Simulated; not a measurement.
In doubt: masses and optical values from hybrid runs of this build are listed as unsure (in some of the runs), which bears on the screening that GW takes from such a start.

Consider RbCl (Fm-3m).

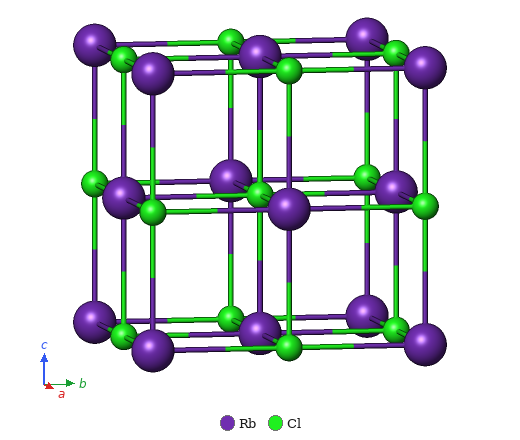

The structure (rubidium purple, chlorine green). Some periodic images of atoms are drawn too.

It takes space group Fm-3m (No. 225, cubic). The conventional cell has a = 6.579 Å, b = 6.579 Å, c = 6.579 Å, α = 90.00°, β = 90.00°, γ = 90.00°. Nearest to Rb lie 6 Cl at 3.29 Å. Nearest to Cl lie 6 Rb at 3.29 Å. Farther neighbours and most contacts between anions are not listed.

```xyz
2
Lattice="0.0000 3.2895 3.2895 3.2895 0.0000 3.2895 3.2895 3.2895 0.0000" Properties=species:S:1:pos:R:3 pbc="T T T"
Rb    0.0000    0.0000    0.0000
Cl    3.2895    3.2895    3.2895
```

The cell and positions come from the Crystallography Open Database and are kept as given unless a step says otherwise.

Gaps computed with an electronic-structure code without a self-energy: HSE06 6.30 eV, PBE0 7.04 eV and LDA 4.55 eV.

Q: Estimate the G0W0@HSE06 gap with 4×4×4 mesh, 212 empty bands, screening to 120 eV, PAW set soft_1 files.

About 8.21 eV: on its mesh the run moves the gap from 6.30 eV by +1.91 eV. Among the scalar-relativistic levels given, PBE0 is nearest (−1.17 eV). Bands and cutoff are finite, so the gap is not at the basis limit. The miss can reach some tenths of an eV and take either sign; the mesh is an error of its own. The many-body steps are scalar-relativistic: spin-orbit coupling is not in them.

Measured cost of this study's runs, whether or not they are used above (RbCl, 2 atoms, cutoff 420 eV), all on 1 × NVIDIA GB200 (shared by up to 2 runs) with 24 threads of Arm Neoverse V2, shared host:

| run | level | k-mesh | empty bands | screening cutoff | frequencies | wall time |
| --- | --- | --- | --- | --- | --- | --- |
| SCF and bands | HSE06 | 4×4×4 | – | – | – | 2.9 s |
| G0W0 | HSE06 | 4×4×4 | 212 | 120 eV | contour deformation | 6.6 s |
| SCF and bands | PBE0 | 4×4×4 | – | – | – | 3.4 s |
| SCF and bands | LDA | 6×6×6 | – | – | – | 1.3 s |

[Paths, hosts, dates, memory and timing lines, banners, echoed tables and standing remarks are left out of the program output.]

[Logs are printed without paths, hosts, clocks, repeated set-up lines and the standing remarks that a program may print on its own settings, such as how far it seeks lower states.]

[Runs of the session that timed out or met a known fault of the program may be left out.]

[Cells called generated may have been cut or substituted from an entry of the Crystallography Open Database or the Materials Project.]

[Hosts, paths, dates, database ids (printed as entryN), source tags and the programs' standing remarks are cut or masked in the printed files.]
